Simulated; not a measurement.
**Molecular dynamics, with input and output: CH$_{7}$NSi$_{2}$ (part 1 of 3)**

- system: CH$_{7}$NSi$_{2}$, SMILES N=C([SiH3])[SiH3]
- method: RKS revPBE/6-31G*

The geometry comes from this level: PBE0-D4/def2-TZVP. Figures and captions count atoms from 1; the log counts them from 0 in places.

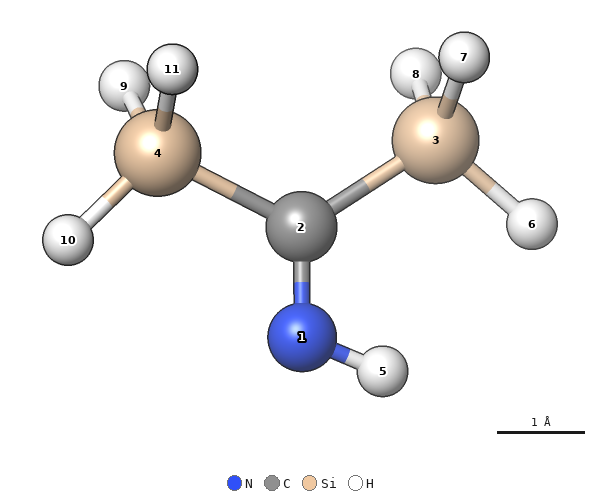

Fig. 1: The starting structure (ball-and-stick view, seen at a tilt; atoms are numbered from 1 in the order of the input). Bond lengths as drawn: C–N 1.28 Å, C–Si 1.90 Å, H–N 1.03 Å and H–Si 1.48 to 1.49 Å.

The input:
```yaml
crystal:
  periodic: [false, false, false]
  atoms:
    - {symbol: N, position_ang: [-0.319083, 1.677858, -0.627152]}
    - {symbol: C, position_ang: [-0.110188, 0.487058, -0.210671]}
    - {symbol: Si, position_ang: [0.975718, 0.105732, 1.301021]}
    - {symbol: Si, position_ang: [-0.950903, -0.903023, -1.191375]}
    - {symbol: H, position_ang: [0.164802, 2.375225, -0.050801]}
    - {symbol: H, position_ang: [1.471997, 1.405967, 1.828686]}
    - {symbol: H, position_ang: [2.119100, -0.760911, 0.911084]}
    - {symbol: H, position_ang: [0.184264, -0.602819, 2.341218]}
    - {symbol: H, position_ang: [-1.832813, -1.672348, -0.271784]}
    - {symbol: H, position_ang: [-1.732258, -0.334947, -2.314424]}
    - {symbol: H, position_ang: [0.094861, -1.834691, -1.695005]}
basis:
  gaussian: {orbitals: "6-31G*"}
hamiltonian: {xc: {name: revPBE}}
md: {timestep: 1 fs, n_steps: 50, ensemble: nvt_langevin, temperature: 700, initial_velocities: maxwell_boltzmann, friction: 0.01, seed: 255}
```

Run on 2 threads of Arm Neoverse V1, 23 GiB of memory available, shared host.

Run as:
```bash
dft run in.yaml --threads 2 --pin off --events-out ev --progress --plain --max-ram 4352MiB
```

Log:
```
Functional definition: revPBE
  name "revPBE"
  cite "Zhang & Yang, Phys. Rev. Lett. 80, 890 (1998) doi:10.1103/PhysRevLett.80.890"
  cite "Perdew, Burke & Ernzerhof, Phys. Rev. Lett. 77, 3865 (1996) doi:10.1103/PhysRevLett.77.3865"
  parameter kappa = 1.245
  parameter beta = 0.06672455060314922
  exchange = pbe_x(kappa = kappa, mu = beta*pi^2/3)
  correlation = pbe_c(beta = beta)
1067 factors; their error is unknown
mean field evaluation 1: about -18384.7716 eV, gradient 4.6e1 eV
mean field evaluation 2: about -18367.3864 eV, gradient 9.2e1 eV
mean field evaluation 4: about -18389.4956 eV, gradient 1.4e1 eV
mean field evaluation 8: about -18389.8488 eV, gradient 2.6e-1 eV
mean field evaluation 16: about -18389.8489 eV, gradient 3.2e-5 eV
mean field -18389.84892182 eV, -675.8144827895 hartree, gradient 3.2e-5 eV, S^2 0.000000; 0 other end points of the search recorded, 0 dependent functions left out
the calculation of the forces begins
reference -18389.84897058 eV, -675.8144845814 hartree; 24, 24 occupied and 58, 58 virtual orbitals, 1067 factors
md step     0: t =     0.00 fs  T =   636.4 K  F+E_penalty+E_count = -18389.84892182 eV  E_kin = 0.904820 eV  (26 SCF iters)
these checks for a lower state are left out or cut short: starts, cluster_reference, orbital_swaps, neighbouring_geometries, increment
1067 factors; their error is unknown
mean field -18389.80495638 eV, -675.8128670895 hartree, gradient 5.6e-6 eV, S^2 0.000000; 0 other end points of the search recorded, 0 dependent functions left out
the calculation of the forces begins
reference -18389.80500521 eV, -675.8128688839 hartree; 24, 24 occupied and 58, 58 virtual orbitals, 1067 factors
md step     1: t =     1.00 fs  T =   657.4 K  F+E_penalty+E_count = -18389.80495638 eV  E_kin = 0.934718 eV  (30 SCF iters)
[... from here on the SCF iterations and repeated set-up lines of each step are left out, up to the last step ...]
md step     2: t =     2.00 fs  T =   603.8 K  F+E_penalty+E_count = -18389.69738336 eV  E_kin = 0.858559 eV  (30 SCF iters)
md step     3: t =     3.00 fs  T =   520.9 K  F+E_penalty+E_count = -18389.59915033 eV  E_kin = 0.740680 eV  (30 SCF iters)
md step     4: t =     4.00 fs  T =   452.1 K  F+E_penalty+E_count = -18389.56208230 eV  E_kin = 0.642807 eV  (30 SCF iters)
md step     5: t =     5.00 fs  T =   462.3 K  F+E_penalty+E_count = -18389.57003406 eV  E_kin = 0.657316 eV  (31 SCF iters)
md step     6: t =     6.00 fs  T =   458.4 K  F+E_penalty+E_count = -18389.56642836 eV  E_kin = 0.651760 eV  (31 SCF iters)
md step     7: t =     7.00 fs  T =   392.1 K  F+E_penalty+E_count = -18389.51010077 eV  E_kin = 0.557501 eV  (31 SCF iters)
md step     8: t =     8.00 fs  T =   326.8 K  F+E_penalty+E_count = -18389.41949287 eV  E_kin = 0.464687 eV  (31 SCF iters)
md step     9: t =     9.00 fs  T =   293.2 K  F+E_penalty+E_count = -18389.34533183 eV  E_kin = 0.416933 eV  (31 SCF iters)
md step    10: t =    10.00 fs  T =   315.0 K  F+E_penalty+E_count = -18389.34578389 eV  E_kin = 0.447910 eV  (31 SCF iters)
md step    11: t =    11.00 fs  T =   379.8 K  F+E_penalty+E_count = -18389.41496305 eV  E_kin = 0.540065 eV  (31 SCF iters)
md step    12: t =    12.00 fs  T =   421.4 K  F+E_penalty+E_count = -18389.49855595 eV  E_kin = 0.599204 eV  (31 SCF iters)
md step    13: t =    13.00 fs  T =   505.5 K  F+E_penalty+E_count = -18389.56877902 eV  E_kin = 0.718727 eV  (30 SCF iters)
md step    14: t =    14.00 fs  T =   507.7 K  F+E_penalty+E_count = -18389.61670693 eV  E_kin = 0.721838 eV  (30 SCF iters)
md step    15: t =    15.00 fs  T =   536.1 K  F+E_penalty+E_count = -18389.62714413 eV  E_kin = 0.762210 eV  (30 SCF iters)
md step    16: t =    16.00 fs  T =   496.2 K  F+E_penalty+E_count = -18389.60001901 eV  E_kin = 0.705572 eV  (30 SCF iters)
md step    17: t =    17.00 fs  T =   476.8 K  F+E_penalty+E_count = -18389.54950341 eV  E_kin = 0.678005 eV  (28 SCF iters)
md step    18: t =    18.00 fs  T =   409.2 K  F+E_penalty+E_count = -18389.49344872 eV  E_kin = 0.581843 eV  (30 SCF iters)
md step    19: t =    19.00 fs  T =   387.1 K  F+E_penalty+E_count = -18389.46062280 eV  E_kin = 0.550356 eV  (30 SCF iters)
md step    20: t =    20.00 fs  T =   436.5 K  F+E_penalty+E_count = -18389.46711052 eV  E_kin = 0.620712 eV  (30 SCF iters)
md step    21: t =    21.00 fs  T =   385.7 K  F+E_penalty+E_count = -18389.48433496 eV  E_kin = 0.548447 eV  (30 SCF iters)
md step    22: t =    22.00 fs  T =   383.1 K  F+E_penalty+E_count = -18389.47040038 eV  E_kin = 0.544741 eV  (30 SCF iters)
md step    23: t =    23.00 fs  T =   318.4 K  F+E_penalty+E_count = -18389.41026113 eV  E_kin = 0.452673 eV  (31 SCF iters)
md step    24: t =    24.00 fs  T =   280.3 K  F+E_penalty+E_count = -18389.34367108 eV  E_kin = 0.398558 eV  (31 SCF iters)
md step    25: t =    25.00 fs  T =   256.1 K  F+E_penalty+E_count = -18389.30548928 eV  E_kin = 0.364079 eV  (31 SCF iters)
md step    26: t =    26.00 fs  T =   275.4 K  F+E_penalty+E_count = -18389.30091683 eV  E_kin = 0.391560 eV  (31 SCF iters)
md step    27: t =    27.00 fs  T =   316.4 K  F+E_penalty+E_count = -18389.32487780 eV  E_kin = 0.449846 eV  (32 SCF iters)
md step    28: t =    28.00 fs  T =   365.8 K  F+E_penalty+E_count = -18389.36105383 eV  E_kin = 0.520163 eV  (31 SCF iters)
md step    29: t =    29.00 fs  T =   397.9 K  F+E_penalty+E_count = -18389.38196877 eV  E_kin = 0.565756 eV  (31 SCF iters)
md step    30: t =    30.00 fs  T =   406.4 K  F+E_penalty+E_count = -18389.38697481 eV  E_kin = 0.577834 eV  (30 SCF iters)
md step    31: t =    31.00 fs  T =   428.8 K  F+E_penalty+E_count = -18389.37209357 eV  E_kin = 0.609675 eV  (30 SCF iters)
md step    32: t =    32.00 fs  T =   413.7 K  F+E_penalty+E_count = -18389.33786533 eV  E_kin = 0.588210 eV  (30 SCF iters)
md step    33: t =    33.00 fs  T =   403.0 K  F+E_penalty+E_count = -18389.32391728 eV  E_kin = 0.573077 eV  (30 SCF iters)
md step    34: t =    34.00 fs  T =   418.9 K  F+E_penalty+E_count = -18389.36484623 eV  E_kin = 0.595590 eV  (30 SCF iters)
md step    35: t =    35.00 fs  T =   504.2 K  F+E_penalty+E_count = -18389.45583400 eV  E_kin = 0.716875 eV  (31 SCF iters)
md step    36: t =    36.00 fs  T =   596.1 K  F+E_penalty+E_count = -18389.55468111 eV  E_kin = 0.847564 eV  (28 SCF iters)
md step    37: t =    37.00 fs  T =   682.7 K  F+E_penalty+E_count = -18389.61628103 eV  E_kin = 0.970640 eV  (31 SCF iters)
md step    38: t =    38.00 fs  T =   740.0 K  F+E_penalty+E_count = -18389.63186628 eV  E_kin = 1.052128 eV  (31 SCF iters)
md step    39: t =    39.00 fs  T =   821.9 K  F+E_penalty+E_count = -18389.61389733 eV  E_kin = 1.168668 eV  (31 SCF iters)
md step    40: t =    40.00 fs  T =   742.1 K  F+E_penalty+E_count = -18389.57137552 eV  E_kin = 1.055157 eV  (32 SCF iters)
md step    41: t =    41.00 fs  T =   676.0 K  F+E_penalty+E_count = -18389.51906139 eV  E_kin = 0.961107 eV  (30 SCF iters)
md step    42: t =    42.00 fs  T =   642.4 K  F+E_penalty+E_count = -18389.46136897 eV  E_kin = 0.913451 eV  (31 SCF iters)
md step    43: t =    43.00 fs  T =   631.0 K  F+E_penalty+E_count = -18389.39660200 eV  E_kin = 0.897220 eV  (30 SCF iters)
md step    44: t =    44.00 fs  T =   557.0 K  F+E_penalty+E_count = -18389.33636210 eV  E_kin = 0.791970 eV  (30 SCF iters)
md step    45: t =    45.00 fs  T =   543.5 K  F+E_penalty+E_count = -18389.28023731 eV  E_kin = 0.772783 eV  (30 SCF iters)
md step    46: t =    46.00 fs  T =   484.3 K  F+E_penalty+E_count = -18389.21710659 eV  E_kin = 0.688585 eV  (31 SCF iters)
md step    47: t =    47.00 fs  T =   443.9 K  F+E_penalty+E_count = -18389.14712099 eV  E_kin = 0.631097 eV  (31 SCF iters)
md step    48: t =    48.00 fs  T =   438.2 K  F+E_penalty+E_count = -18389.08597964 eV  E_kin = 0.623080 eV  (30 SCF iters)
md step    49: t =    49.00 fs  T =   483.0 K  F+E_penalty+E_count = -18389.06737701 eV  E_kin = 0.686689 eV  (29 SCF iters)
these checks for a lower state are left out or cut short: starts, cluster_reference, orbital_swaps, neighbouring_geometries, increment
1067 factors; their error is unknown
mean field -18389.10926496 eV, -675.7873009014 hartree, gradient 6.2e-6 eV, S^2 0.000000; 0 other end points of the search recorded, 0 dependent functions left out
the calculation of the forces begins
reference -18389.10931505 eV, -675.7873027420 hartree; 24, 24 occupied and 58, 58 virtual orbitals, 1067 factors
1067 factors; their error is unknown
mean field evaluation 416: about -18389.2014 eV, gradient 1.6e-1 eV
mean field -18389.10926496 eV, -675.7873009014 hartree, gradient 2.1e-5 eV, S^2 0.000000; 1 other end points of the search recorded, 0 dependent functions left out
the calculation of the forces begins
reference -18389.10931505 eV, -675.7873027420 hartree; 24, 24 occupied and 58, 58 virtual orbitals, 1067 factors
md step    50: t =    50.00 fs  T =   500.9 K  F+E_penalty+E_count = -18389.10926496 eV  E_kin = 0.712183 eV  (28 SCF iters)
```

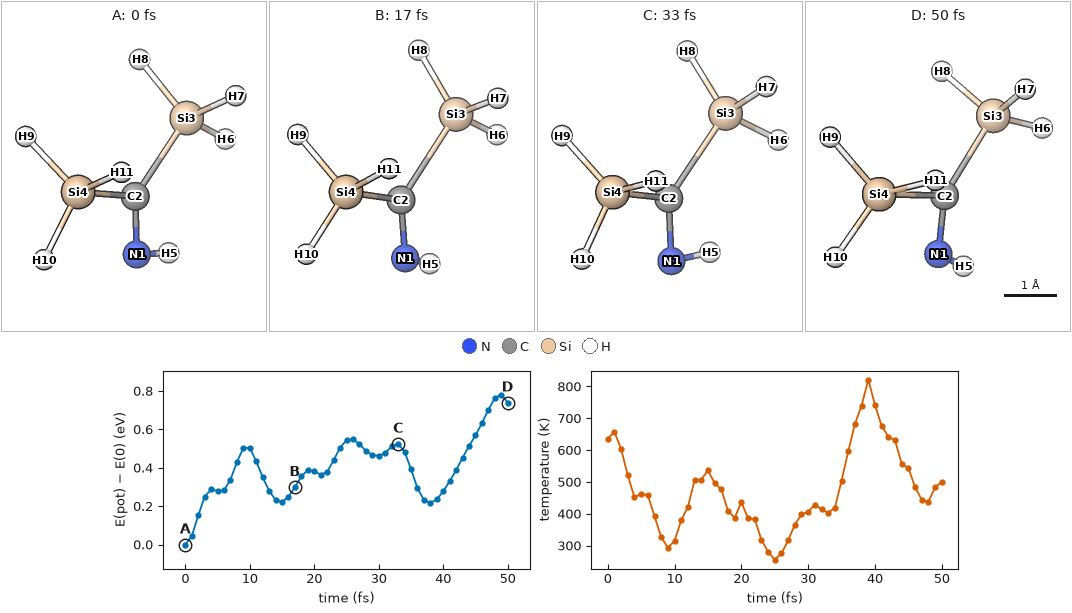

Fig. 2: Frames of the molecular dynamics (ball-and-stick, seen at a tilt) above the curves, on which the letters mark them. The trajectory kept here has 51 frames over 50 fs. The temperature starts at 636 K, ranges from 256 to 822 K and averages 507 K over the second half. The potential energy ends 0.740 eV above its first value. After an unweighted best fit of the last frame on the first, the root-mean-square displacement is 0.30 Å, and H9 has moved furthest (0.51 Å).

```
Total energy: -18389.10931505 eV, -675.7873027420 hartree
Atom 0 at    -0.397395     1.590158    -0.831559 Å, force    -1.179350    -0.600596    -1.424510 eV/Å
Atom 1 at     0.005130     0.534828    -0.217052 Å, force    -1.544361     0.247617     0.277244 eV/Å
Atom 2 at     1.011585     0.472133     1.409545 Å, force    -1.081969     0.736462    -0.428923 eV/Å
Atom 3 at    -0.887846    -1.080581    -1.049890 Å, force     0.788022     0.465452     0.567376 eV/Å
Atom 4 at    -0.139133     2.531341    -0.563518 Å, force     1.021369     0.569906     0.786408 eV/Å
Atom 5 at     1.671289     1.715843     1.797830 Å, force     0.499623     0.739259    -0.118876 eV/Å
Atom 6 at     1.922419    -0.581795     1.204157 Å, force     1.348662    -1.508759     0.156153 eV/Å
Atom 7 at     0.041573     0.288166     2.489043 Å, force    -0.451241    -0.474696     0.557545 eV/Å
Atom 8 at    -1.576628    -2.170048    -0.296179 Å, force    -0.136699     0.134089     0.641439 eV/Å
Atom 9 at    -1.844399    -0.808402    -2.164433 Å, force     0.271264     0.325305    -0.170326 eV/Å
Atom 10 at     0.397702    -1.716349    -1.351106 Å, force     0.464681    -0.634040    -0.843529 eV/Å
Dipole moment:     0.132538     0.110594     0.229335 e Å
```

Trajectory as extended XYZ (Å, eV, eV/Å), 51 frames, from step=0 to step=50:
```
11
Properties=species:S:1:pos:R:3:forces:R:3 step=0 time_fs=0.0 energy=-18389.84892 temperature=636.4
N    -0.3191    1.6779   -0.6272   -0.6220   1.0810  -0.9631
C    -0.1102    0.4871   -0.2107    0.2160  -0.8724   0.3900
Si    0.9757    0.1057    1.3010    0.0834  -0.1696   0.1319
Si   -0.9509   -0.9030   -1.1914   -0.0405  -0.0912  -0.0439
H     0.1648    2.3752   -0.0508    0.2868   0.4099   0.3421
H     1.4720    1.4060    1.8287    0.1120   0.2235   0.1267
H     2.1191   -0.7609    0.9111    0.2495  -0.1588  -0.0256
H     0.1843   -0.6028    2.3412   -0.1130  -0.1292   0.2421
H    -1.8328   -1.6723   -0.2718   -0.1848  -0.1675   0.1419
H    -1.7323   -0.3349   -2.3144   -0.1579   0.0714  -0.2221
H     0.0949   -1.8347   -1.6950    0.1703  -0.1972  -0.1200
11
Properties=species:S:1:pos:R:3:forces:R:3 step=1 time_fs=1.0 energy=-18389.80496 temperature=657.4
N    -0.3225    1.6774   -0.6427   -0.0476   1.6852  -0.0215
C    -0.1082    0.4902   -0.2115    0.0258  -0.9331   0.2372
Si    0.9791    0.1111    1.3013   -0.7741   0.3947   0.4700
Si   -0.9525   -0.9093   -1.1863    0.0665   0.0334   0.0781
H     0.1569    2.3703   -0.0053   -0.1934  -0.1235  -0.4541
H     1.4808    1.4202    1.8208    0.0702   0.1169   0.0923
H     2.0763   -0.7250    0.8882    0.9755  -0.7225  -0.2352
H     0.1755   -0.5935    2.3517    0.0326  -0.0460   0.1029
H    -1.8085   -1.6863   -0.2641   -0.3143  -0.2160   0.2828
H    -1.7546   -0.3795   -2.3073   -0.1725   0.1322  -0.2940
H     0.0915   -1.8411   -1.6576    0.3311  -0.3212  -0.2585
11
Properties=species:S:1:pos:R:3:forces:R:3 step=2 time_fs=2.0 energy=-18389.69738 temperature=603.8
N    -0.3271    1.6775   -0.6583    0.3883   1.9516   0.8463
C    -0.1055    0.4930   -0.2115   -0.2181  -0.9155   0.0134
Si    0.9816    0.1164    1.3017   -1.4474   0.8992   0.8458
Si   -0.9548   -0.9161   -1.1814    0.1838   0.0956   0.1192
H     0.1461    2.3614    0.0365   -0.5099  -0.4036  -1.1264
H     1.4914    1.4389    1.8134    0.0039  -0.0633   0.0338
H     2.0426   -0.6989    0.8613    1.5425  -1.1698  -0.4209
H     0.1653   -0.5849    2.3651    0.1979   0.0506  -0.0640
H    -1.7846   -1.7056   -0.2568   -0.4224  -0.2349   0.4005
H    -1.7786   -0.4244   -2.3048   -0.1353   0.1580  -0.2883
H     0.0903   -1.8539   -1.6210    0.4166  -0.3679  -0.3595
11
Properties=species:S:1:pos:R:3:forces:R:3 step=3 time_fs=3.0 energy=-18389.59915 temperature=520.9
N    -0.3319    1.6786   -0.6735    0.6795   1.8644   1.5377
C    -0.1032    0.4950   -0.2112   -0.4827  -0.7885  -0.2497
Si    0.9826    0.1214    1.3035   -1.7102   1.1091   1.0572
Si   -0.9568   -0.9224   -1.1769    0.2153   0.1034   0.0594
H     0.1330    2.3475    0.0675   -0.6606  -0.4384  -1.5793
H     1.5001    1.4560    1.8067   -0.0485  -0.2210  -0.0146
H     2.0243   -0.6839    0.8270    1.7075  -1.3155  -0.4614
H     0.1542   -0.5731    2.3814    0.3537   0.1222  -0.2225
H    -1.7624   -1.7288   -0.2498   -0.4903  -0.2117   0.4702
H    -1.8052   -0.4652   -2.3084   -0.0118   0.1340  -0.1626
H     0.0904   -1.8700   -1.5865    0.4482  -0.3579  -0.4345
11
Properties=species:S:1:pos:R:3:forces:R:3 step=4 time_fs=4.0 energy=-18389.56208 temperature=452.1
N    -0.3352    1.6813   -0.6877    0.7986   1.5005   1.9807
C    -0.1019    0.4966   -0.2110   -0.7155  -0.6096  -0.5073
Si    0.9831    0.1259    1.3061   -1.4701   1.0028   0.9658
Si   -0.9584   -0.9281   -1.1723    0.1812  -0.0075  -0.0291
H     0.1148    2.3281    0.0852   -0.6435  -0.2573  -1.7725
H     1.5083    1.4682    1.8032   -0.0799  -0.3291  -0.0528
H     2.0233   -0.6806    0.7859    1.4182  -1.1111  -0.2979
H     0.1494   -0.5554    2.3961    0.4346   0.1201  -0.2979
H    -1.7452   -1.7535   -0.2387   -0.4812  -0.1183   0.4474
H    -1.8317   -0.4994   -2.3150    0.1585   0.0844   0.0318
H     0.0923   -1.8898   -1.5582    0.3990  -0.2750  -0.4683
11
Properties=species:S:1:pos:R:3:forces:R:3 step=5 time_fs=5.0 energy=-18389.57003 temperature=462.3
N    -0.3377    1.6849   -0.7004    0.7358   0.9047   2.1016
C    -0.1015    0.4975   -0.2116   -0.9000  -0.3971  -0.7297
Si    0.9839    0.1303    1.3093   -0.9228   0.6439   0.6413
Si   -0.9591   -0.9337   -1.1677    0.1706  -0.2378  -0.0579
H     0.0902    2.3060    0.0862   -0.4612   0.1049  -1.6555
H     1.5166    1.4741    1.8011   -0.0847  -0.3629  -0.0691
H     2.0385   -0.6873    0.7427    0.8358  -0.6767   0.0252
H     0.1527   -0.5371    2.4108    0.4641   0.0860  -0.3308
H    -1.7272   -1.7813   -0.2229   -0.4243   0.0255   0.3562
H    -1.8539   -0.5296   -2.3191    0.2926   0.0497   0.1928
H     0.0971   -1.9105   -1.5366    0.2941  -0.1403  -0.4742
11
Properties=species:S:1:pos:R:3:forces:R:3 step=6 time_fs=6.0 energy=-18389.56643 temperature=458.4
N    -0.3409    1.6896   -0.7117    0.4930   0.0536   1.8276
C    -0.1015    0.4983   -0.2131   -1.0471  -0.1568  -0.9139
Si    0.9845    0.1348    1.3132   -0.3740   0.1498   0.2501
Si   -0.9594   -0.9390   -1.1632    0.1614  -0.5690  -0.0044
H     0.0604    2.2851    0.0701   -0.1120   0.6617  -1.1602
H     1.5235    1.4728    1.7974   -0.0514  -0.2948  -0.0464
H     2.0642   -0.6991    0.7015    0.1921  -0.2012   0.3994
H     0.1564   -0.5200    2.4296    0.5052   0.0709  -0.3978
H    -1.7139   -1.8115   -0.2042   -0.3122   0.2294   0.1922
H    -1.8708   -0.5567   -2.3216    0.3914   0.0299   0.3138
H     0.1040   -1.9324   -1.5183    0.1536   0.0265  -0.4603
11
Properties=species:S:1:pos:R:3:forces:R:3 step=7 time_fs=7.0 energy=-18389.51010 temperature=392.1
N    -0.3445    1.6943   -0.7212    0.1303  -0.9094   1.2375
C    -0.1024    0.4990   -0.2152   -1.1320   0.0855  -1.0284
Si    0.9853    0.1397    1.3177    0.0502  -0.2638  -0.1078
Si   -0.9594   -0.9430   -1.1589    0.1702  -1.0120   0.1026
H     0.0307    2.2713    0.0454    0.3285   1.3164  -0.3955
H     1.5276    1.4689    1.7964    0.0012  -0.1777  -0.0188
H     2.0945   -0.7097    0.6691   -0.3329   0.1763   0.7104
H     0.1649   -0.5005    2.4505    0.5170   0.0394  -0.4521
H    -1.7090   -1.8400   -0.1816   -0.1427   0.4761  -0.0359
H    -1.8846   -0.5826   -2.3225    0.4644   0.0260   0.3989
H     0.1160   -1.9550   -1.5046   -0.0541   0.2432  -0.4109
```

Cost: the run behind this (11 atoms in its input) took 82 s of wall time on 2 threads of Arm Neoverse V1. The machine was shared, so the time is rough. The program was a development build.
